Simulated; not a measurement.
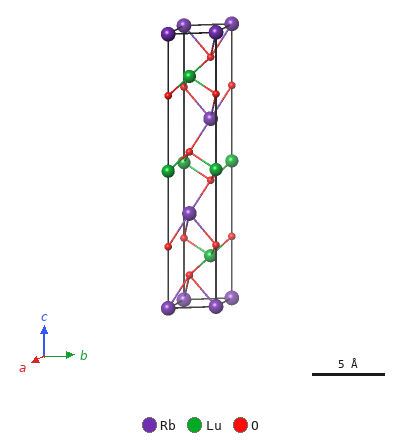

*The structure as given in the input (ball-and-stick view of the cell 3 times as large as that of the calculation, set on its symmetry axes, seen slightly off an axis).*

# Run report: RbLuO2, single-point calculation

- system: RbLuO2 (R-3m, 4 atoms in the cell)
- method: DFT, HSE06, plane waves, PAW, no spin polarisation (unnamed code)

The structure derives from an entry of the Crystallography Open Database. The geometry comes from this level: r2SCAN.

**Input file**
```yaml
crystal:
  lattice:
    - [1.7000178564, 0.981505767, 6.4883168951]
    - [-1.7000178564, 0.981505767, 6.4883168951]
    - [0.0, -1.9630115341, 6.4883168951]
  atoms:
    - { symbol: Rb, position: [0.0, 0.0, 0.0] }
    - { symbol: Lu, position: [0.5, 0.5, 0.5] }
    - { symbol: O, position: [0.2246099236, 0.2246099236, 0.2246099236] }
    - { symbol: O, position: [0.7753900764, 0.7753900764, 0.7753900764] }
kpoints:
  mp_grid: { grid: [6, 6, 6] }
  band_path:
    path:
      - [0.0, 0.0, 0.0]
      - [0.5, 0.5, 0.5]
      - [0.8180776963, 0.1819223037, 0.5]
      - [0.5, -0.1819223037, 0.1819223037]
      - [0.5, 0.0, 0.0]
      - [0.3409611518, -0.3409611518, 0.0]
      - [0.6590388482, 0.0, 0.3409611518]
      - [0.5, 0.0, 0.5]
      - [0.0, 0.5, 0.5]
    npoints: 1
hamiltonian:
  xc: hse06
scf:
  occupations: { method: fixed }
  n_extra_bands: 5
output:
  forces: true
  stress: true
  eigenvalues: true
```

Run as:
```bash
dft run input.yaml --threads 4 --pin off --max-ram 5529MiB --backend cpu --events-out ev --progress --plain --runs-dir out
```

**What the program printed**
```
Warning: output.stress: scf.convergence.dr2_threshold = 1e-7 eV (the SCF's general default) is looser than the 4e-10 eV advised for a printed stress (1e-10 eV for each atom of the cell: 4). What an SCF threshold leaves in a stress goes as its square root, and in the free energy as the threshold itself, and one threshold admits the most on a small cell: of the crystals measured, under no hybrid functional and no lock of the moments, on runs that ended without the residual-converged pass, on stresses that held no estimate of that error, the worst erred by over 100 MPa in a component at 1e-7 eV an atom and by under 5 at 1e-10. Set scf.convergence.dr2_threshold to 4e-10 eV or tighter. The threshold is an SCF's pass mark: one that does not reach it within its budget of iterations ends unconverged, or closes short of it on a stop that the run arms, and scf.convergence.dr2_threshold's page says what that costs each kind of run
Warning: output.stress: scf.exx.energy_threshold = 1e-6 eV is looser than the 4e-8 eV advised for a stress under a hybrid functional (1e-8 eV for each atom of the cell: 4). Every SCF of the exchange loop can meet its threshold on dr2 while the loop round them stops early: no threshold on dr2 bounds what that leaves in the stress. Set scf.exx.energy_threshold to 4e-8 eV or tighter. The threshold is the loop's pass mark: a loop that does not reach it within its budget of cycles ends unconverged, and scf.exx.energy_threshold's page has the law
basis.fft_grid_basis auto: the FFT boxes are laid along the combinations [[1, 0, -1], [0, 1, -1], [0, 0, 1]] of the cell's own vectors, 3.400, 3.400 and 6.779 Å long. The dense box has 24×24×48 points. Along the cell's own vectors, as sized, it would have 48×48×48, 4.00 times as many. Of the 12 symmetry operations that the crystal satisfies within crystal.symmetry.tolerance (time reversal apart; of a slab, those that keep its plane) the dense box along the cell's own vectors carries 12, and the one as laid loses 8 of those. basis.fft_grid_basis: typed keeps the cell's own vectors: state it where this run's energies or levels are differenced outside the engine with another run's, or held beside a run that keeps those vectors.
scf.n_extra_bands = 5 over 23 filled bands (N_el = 46.0): the run solves 28 bands
Engine: dft, x86_64-unknown-linux-gnu
Pseudopotentials: kind: paw
Pseudopotential: Rb, paw, valence charge 9, recommended cutoff 420 eV (normal), Rb.paw
Pseudopotential: Lu, paw, valence charge 25, recommended cutoff 420 eV (normal), Lu.paw
Pseudopotential: O, paw, valence charge 6, recommended cutoff 420 eV (normal), O.paw
Functional definition: HSE06
  parameter a = 0.25
  parameter omega = 0.11/bohr
  exchange = pbe_x - a*pbe_x_sr(omega) + a*exact_x_sr(omega)
  correlation = pbe_c
davidson cushion auto → on  (no smearing: the cushion is to keep the highest requested band from converging to the state above it; pin scf.eigensolver.cushion to override)
Crystal: 4 atoms, lattice volume = 64.958 Å³
Basis set: ecut = 420 eV, 1257 PW (Γ), FFT grids on a1−a3, a2−a3, a3, exchange–correlation on 48×48×96 points (8 copies of the dense FFT grid, shifted against one another)
Bands: 28, of which v1, the nominal top of the filled ones, is band 23 counted from 1 (22 counted from 0)
Symmetry: 12 space group operations
Space group: R-3m (ITA 166), of the structure as read, at distance tolerance 4.0e-5 Å
k-points: 32 of 216
Non-local potential: Rb, projectors of the file, l = 0: 3, l = 1: 2, l = 2: 2
Non-local potential: Lu, projectors of the file, l = 0: 3, l = 1: 2, l = 2: 2, l = 3: 3
Non-local potential: O, projectors of the file, l = 0: 2, l = 1: 2, l = 2: 1
PAW form: soft (Blöchl's): semilocal exchange-correlation on the pseudo side does not see the compensation charge
PAW frozen core: Rb, regenerated for the run's functional, and the local potential with it (the file was generated under x = pbe(κ = 0.804, μ = 0.2195149727645171), c = pbe(β = 0.06672455060314922))
PAW frozen core: Lu, regenerated for the run's functional, and the local potential with it (the file was generated under x = pbe(κ = 0.804, μ = 0.2195149727645171), c = pbe(β = 0.06672455060314922))
PAW frozen core: O, regenerated for the run's functional, and the local potential with it (the file was generated under x = pbe(κ = 0.804, μ = 0.2195149727645171), c = pbe(β = 0.06672455060314922))
PAW one-centre angular grid: Rb, 110 points (default); XC on 64 Gauss nodes
PAW one-centre angular grid: Lu, 590 points (default); XC on 96 Gauss nodes
PAW one-centre angular grid: O, 110 points (default); XC on 96 Gauss nodes
Initial density: superposition of atomic densities (neutral atoms: chi_scale 0, normalization atom), corrected by the library's trained network
Initial wavefunctions: pseudopotential atomic-orbital guess
Functional: x = pbe(κ = 0.804, μ = 0.2195149727645171), c = pbe(β = 0.06672455060314922), warm-up for x = pbe(κ = 0.804, μ = 0.2195149727645171) + 0.25 (exact − pbe) at short range (hse, ω = 0.20786987370883472 Å⁻¹), c = pbe(β = 0.06672455060314922); HSE06 as pw.x's `hse` composes it (authors' and Libxc's form: `xc: wpbeh`)
SCF iter   1: F=—  HF=-19140.292688 eV  |F-HF|=—  |Δ(HF+E_count)|=         —  Δρ=1.59e-3  dr2=1.17e-3  ethr=1.77e-3  ⟨swp⟩=8.7  Hψ=4463  notcnv=0
preconditioner: auto → none  [insulator: Δε(μ)=3.383 eV  Ē_g=14.746 eV  n_scr=22 (ndim 8)  ℏωp=30.6 eV  f_vac=0.031]
SCF iter   2: F=—  HF=-19140.294435 eV  |F-HF|=—  |Δ(HF+E_count)|=   1.75e-3  Δρ=1.12e-3  dr2=6.84e-4  ethr=2.55e-6  ⟨swp⟩=5.3  Hψ=3763  notcnv=0  defer=5
iter 3 solved again at ethr=1.03e-7 eV; its pass at ethr=1.49e-6 eV (dr2=4.75e-5 eV) is discarded
SCF iter   3: F=-19140.293837 eV  HF=-19140.293799 eV  |F-HF|=3.79e-5  |Δ(HF+E_count)|=   6.35e-4  Δρ=4.13e-4  dr2=4.77e-5  ethr=1.03e-7  ⟨swp⟩=2.3  Hψ=4934  notcnv=0  defer=1
SCF 1 stopped early in 3 iterations: F = -19140.293837 eV  dr2 = 4.77e-5
  greatest PAW one-centre occupation: 0.998 electrons in one spin orbital (limit 2), on the Lu atom at site 1 (counted from 0), in its partial waves of l = 0
Initial density: handed on by an earlier stage of this run
Initial wavefunctions: those handed on with the density
Functional: x = pbe(κ = 0.804, μ = 0.2195149727645171) + 0.25 (exact − pbe) at short range (hse, ω = 0.20786987370883472 Å⁻¹), c = pbe(β = 0.06672455060314922); HSE06 as pw.x's `hse` composes it (authors' and Libxc's form: `xc: wpbeh`)
Exchange kernel: α = 0.2500, screened, ω = 0.2079 Å⁻¹, Wigner–Seitz truncation, v(0) = 1045.7083 eV·Å³, q-mesh 6×6×6, nearest image of the exchange supercell L = 20.40 Å, pair-density grid 20×20×45, without the augmentation charges, whose exchange is taken in its separable form by FFT convolution over the k-point mesh (the finest that the files' search goes to), smooth part of the exact exchange by density-matrix convolution
Frozen-core exchange: fock
SCF iter   1: F=—  HF=-19142.397698 eV  |F-HF|=—  |Δ(HF+E_count)|=         —  Δρ=1.08e-2  dr2=6.40e-2  ethr=1.04e-6  ⟨swp⟩=8.2  Hψ=5060  notcnv=0
preconditioner: auto → none  [insulator: Δε(μ)=5.208 eV  Ē_g=17.699 eV  n_scr=22 (ndim 8)  ℏωp=30.6 eV  f_vac=0.031]
SCF iter   2: F=—  HF=-19142.332546 eV  |F-HF|=—  |Δ(HF+E_count)|=   6.52e-2  Δρ=7.38e-3  dr2=2.61e-2  ethr=1.04e-6  ⟨swp⟩=5.6  Hψ=4190  notcnv=0  defer=1
SCF iter   3: F=—  HF=-19142.310179 eV  |F-HF|=—  |Δ(HF+E_count)|=   2.24e-2  Δρ=2.56e-3  dr2=3.55e-3  ethr=1.04e-6  ⟨swp⟩=5.0  Hψ=3671  notcnv=0
SCF iter   4: F=—  HF=-19142.329387 eV  |F-HF|=—  |Δ(HF+E_count)|=   1.92e-2  Δρ=1.89e-3  dr2=3.03e-3  ethr=1.04e-6  ⟨swp⟩=4.5  Hψ=3420  notcnv=0
SCF iter   5: F=—  HF=-19142.328425 eV  |F-HF|=—  |Δ(HF+E_count)|=   9.62e-4  Δρ=8.58e-4  dr2=4.87e-4  ethr=1.04e-6  ⟨swp⟩=4.6  Hψ=3096  notcnv=0
SCF iter   6: F=—  HF=-19142.328296 eV  |F-HF|=—  |Δ(HF+E_count)|=   1.29e-4  Δρ=1.14e-4  dr2=3.45e-5  ethr=9.47e-7  ⟨swp⟩=3.1  Hψ=2237  notcnv=0
SCF iter   7: F=—  HF=-19142.328559 eV  |F-HF|=—  |Δ(HF+E_count)|=   2.63e-4  Δρ=2.08e-4  dr2=3.44e-5  ethr=1.18e-8  ⟨swp⟩=5.0  Hψ=3594  notcnv=0
SCF iter   8: F=-19142.328550 eV  HF=-19142.328549 eV  |F-HF|=2.71e-7  |Δ(HF+E_count)|=   1.01e-5  Δρ=1.59e-5  dr2=7.65e-7  ethr=1.18e-8  ⟨swp⟩=4.2  Hψ=2821  notcnv=0
SCF 2 stopped early in 8 iterations: F = -19142.328550 eV  dr2 = 7.65e-7
  Residual-converged pass: ⟨swp⟩=4.1  Hψ=3121  notcnv=0  max |occ|·‖R‖ = 6.0e-6 eV (tolerance 6.7e-6 eV)  dr2=7.64e-7  dr2_onsite=3.98e-8  max |Δocc| = 0.0e0
hybrid outer 1: dexx = +2.050e-2 eV, tail = 4.95e-4 eV
Exchange kernel: α = 0.2500, screened, ω = 0.2079 Å⁻¹, Wigner–Seitz truncation, v(0) = 1045.7083 eV·Å³, q-mesh 6×6×6, nearest image of the exchange supercell L = 20.40 Å, pair-density grid 20×20×45, without the augmentation charges, whose exchange is taken in its separable form by FFT convolution over the k-point mesh (the finest that the files' search goes to), smooth part of the exact exchange by density-matrix convolution
Frozen-core exchange: fock
SCF iter   1: F=—  HF=-19142.327504 eV  |F-HF|=—  |Δ(HF+E_count)|=         —  Δρ=6.77e-5  dr2=2.89e-6  ethr=5.38e-6  ⟨swp⟩=2.6  Hψ=2006  notcnv=0
preconditioner: auto → none  [insulator: Δε(μ)=5.018 eV  Ē_g=17.406 eV  n_scr=22 (ndim 8)  ℏωp=30.6 eV  f_vac=0.037]
SCF iter   2: F=—  HF=-19142.327510 eV  |F-HF|=—  |Δ(HF+E_count)|=   5.54e-6  Δρ=2.86e-5  dr2=5.97e-7  ethr=5.48e-9  ⟨swp⟩=5.1  Hψ=3473  notcnv=0  defer=1
SCF iter   3: F=—  HF=-19142.327509 eV  |F-HF|=—  |Δ(HF+E_count)|=   8.65e-8  Δρ=9.99e-6  dr2=4.26e-8  ethr=1.07e-9  ⟨swp⟩=3.0  Hψ=2275  notcnv=0
SCF iter   4: F=—  HF=-19142.327510 eV  |F-HF|=—  |Δ(HF+E_count)|=   2.43e-7  Δρ=7.69e-6  dr2=2.59e-8  ethr=5.13e-11  ⟨swp⟩=5.5  Hψ=3436  notcnv=0  defer=7
SCF iter   5: F=-19142.327510 eV  HF=-19142.327510 eV  |F-HF|=8.37e-11  |Δ(HF+E_count)|=   1.20e-8  Δρ=4.65e-7  dr2=2.98e-10  ethr=5.13e-11  ⟨swp⟩=3.5  Hψ=2657  notcnv=0
SCF 3 converged in 5 iterations: F = -19142.327510 eV  dr2 = 2.98e-10
  Residual-converged pass: ⟨swp⟩=4.0  Hψ=2906  notcnv=0  max |occ|·‖R‖ = 6.3e-7 eV (tolerance 6.3e-7 eV)  dr2=2.96e-10  dr2_onsite=4.60e-11  max |Δocc| = 0.0e0
hybrid outer 2: dexx = +1.959e-6 eV, tail = 1.23e-7 eV, Δε = 8.33e-3 eV (about 3.30e-4 eV left of the loop's levels), ΔF = 6.12e-3 eV/Å (tail 1.44e-3)
Exchange kernel: α = 0.2500, screened, ω = 0.2079 Å⁻¹, Wigner–Seitz truncation, v(0) = 1045.7083 eV·Å³, q-mesh 6×6×6, nearest image of the exchange supercell L = 20.40 Å, pair-density grid 20×20×45, without the augmentation charges, whose exchange is taken in its separable form by FFT convolution over the k-point mesh (the finest that the files' search goes to), smooth part of the exact exchange by density-matrix convolution
Frozen-core exchange: fock
SCF iter   1: F=—  HF=-19142.327509 eV  |F-HF|=—  |Δ(HF+E_count)|=         —  Δρ=2.27e-6  dr2=2.71e-9  ethr=1.34e-9  ⟨swp⟩=5.0  Hψ=2142  notcnv=0
SCF iter   2: F=-19142.327509 eV  HF=-19142.327509 eV  |F-HF|=3.64e-11  |Δ(HF+E_count)|=  6.18e-10  Δρ=6.14e-7  dr2=2.01e-10  ethr=5.51e-12  ⟨swp⟩=4.7  Hψ=3130  notcnv=0
SCF 4 converged in 2 iterations: F = -19142.327509 eV  dr2 = 2.01e-10
  Residual-converged pass: ⟨swp⟩=2.2  Hψ=1805  notcnv=0  max |occ|·‖R‖ = 1.4e-6 eV (tolerance 1.4e-6 eV)  dr2=2.02e-10  dr2_onsite=4.60e-11  max |Δocc| = 0.0e0
```

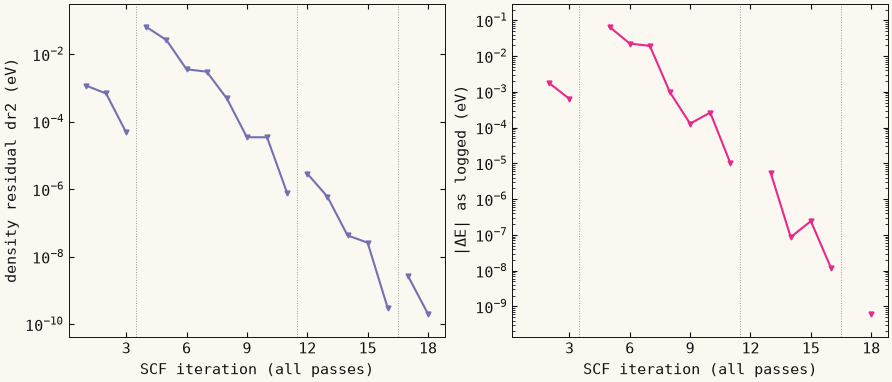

*Convergence of the self-consistent field: density residual dr2 and size of the energy change against the SCF iteration. The run starts with a semilocal functional; after that each stretch between dotted lines is one SCF of the hybrid functional between two exact rebuilds of the exchange operator by the outer loop. Early passes are stopped at a loose threshold.*

The passes take 3, 8, 5 and 2 iterations.

```
hybrid outer 3: dexx = +1.092e-9 eV, tail = 5.61e-10 eV, Δε = 1.22e-4 eV (about 1.88e-5 eV left of the loop's levels), ΔF = 1.35e-4 eV/Å (tail 1.28e-4)
the search or the solves at the SCF's close seem to have found levels that the self-consistency loop had missed (the run counts 3). By its estimate they hold under 1e-12 electrons; where the run keeps them, the occupations were computed again with them
NSCF: frozen V_eff on 9 k-points
hybrid SCF converged: 3 outer / 15 inner (+3 warm-up), last move |dexx| = 1.09e-9 eV, tail = 5.61e-10 eV
Stability not checked: this state was not tested for a lower state beside it, because the functional holds exact exchange (a hybrid, or Hartree-Fock), whose exchange loop this test does not read (fock_operator; see scf.lower_state_search)
Free energy (F): -19142.327509 eV
Frozen-core exchange: fock
Harris-Foulkes:  -19142.327509 eV  (|F-HF|=3.64e-11)
Internal energy: -19142.327509 eV  (E = F + TS)
E sigma→0 (E₀):  -19142.327509 eV
Fermi energy:    8.780246 eV
--- Per-component energies (eV) ---
  E_band       = -108.556656
  E_kinetic    = 965.151610
  E_local      = -9581.429999  (includes V_loc(G=0)·N_el)
  E_nonlocal   = 831.551734
  E_hartree    = 4055.448740
  E_xc         = -399.679802
  E_vxc        = -466.906843  (∫ρ·V_xc dr)
  E_exx        = -165.850342  (= α·E_x^exact, valence–valence)
  E_paw        = -10234.471477  (= ΣΔE_a)
  E_vpaw       = 363.875332  (= ΣTr[D̂ρ^β])
  E_aug_tail   = 0.004867  (compensation charges beyond the density's cutoff)
  E_ewald      = -4614.311870
  E_core_change = 1.259030  (= ΣΔE_core)
  E_smearing   = -0.000000  (= −TS)
  E_closure    = -0.000000  (closes the sum)
  Σ components = -19142.327509   (vs F -19142.327509, Δ=0.00e0)
--- Forces (eV/Å), atoms counted from 1 ---
  atom   1  Rb     0.00000000     0.00000000     0.00000000
  atom   2  Lu    -0.00000000     0.00000000     0.00000000
  atom   3  O      0.00000000    -0.00000000     0.03877362
  atom   4  O      0.00000000     0.00000000    -0.03877362
  max |Σ_I F_I| component: 3.62e-30 eV/Å
--- Stress (GPa, compression-positive) ---
        1.277489       0.000000       0.000000
        0.000000       1.277489       0.000000
        0.000000       0.000000       0.417729
  P = ⅓ Tr σ = 0.9909 GPa (9.909 kbar)
--- Band table (eV; the first three rows and the last of 32) ---
  k-point 0: bands = ["-46.4374", "-18.7888", "-16.2764", "-15.6243", "-15.6243", "-8.8437", "-7.7953", "-1.4192", "-0.6974", "-0.6974", "4.9818", "4.9818", "5.0484", "5.1194", "5.1616", "5.1616", "5.2540", "5.7088", "6.6005", "6.6005", "8.6734", "8.7802", "8.7802", "13.9364", "15.6197", "17.0352", "17.0352", "18.3304"]
  k-point 1: bands = ["-46.4291", "-18.7054", "-16.2105", "-15.8716", "-15.6623", "-8.5431", "-7.9189", "-1.3968", "-1.2738", "-0.8246", "4.9703", "5.0088", "5.0550", "5.1061", "5.1252", "5.1581", "5.2066", "6.1414", "6.6560", "6.8089", "7.9209", "8.5326", "8.6188", "15.0097", "16.0545", "16.9305", "17.4988", "17.7046"]
  k-point 2: bands = ["-46.4123", "-18.5317", "-16.3312", "-16.0534", "-15.7374", "-8.3584", "-7.8132", "-2.2708", "-1.3162", "-1.0664", "5.0155", "5.0206", "5.0558", "5.1162", "5.1502", "5.1619", "5.1664", "6.1511", "6.6410", "7.0838", "7.4829", "8.1883", "8.4108", "15.1594", "15.7193", "17.5694", "17.8037", "18.5110"]
  k-point 31: bands = ["-46.4374", "-18.7946", "-16.2618", "-15.6243", "-15.6243", "-8.9659", "-7.6591", "-1.4735", "-0.6980", "-0.6980", "4.9784", "4.9784", "4.9810", "5.1187", "5.1613", "5.1613", "5.2540", "6.2065", "6.6453", "6.6453", "7.9902", "8.7084", "8.7084", "14.6579", "15.9553", "17.2888", "17.2888", "17.4442"]
```

**Key numbers**

| quantity | value |
| --- | --- |
| outcome | converged |
| space group (tolerance 0.01 Å) | R-3m (166) |
| electrons treated | 46 |
| free energy | −19142.3275 eV |
| Fermi energy | 8.780 eV |
| gap on the k-point mesh | 5.02 eV |
| pressure | 0.99 GPa |
| largest force (length of the vector) | 0.039 eV/Å |
| hardware | 4 threads of AMD EPYC (Zen 3), 16 GiB of memory available, shared host |
| wall time | 98 s (CPU time 5.7 min) |
| peak memory | 2.9 GiB |

Warnings of the run: the exchange loop's threshold is looser than advised for the stress; the SCF threshold is looser than advised for the printed stress.
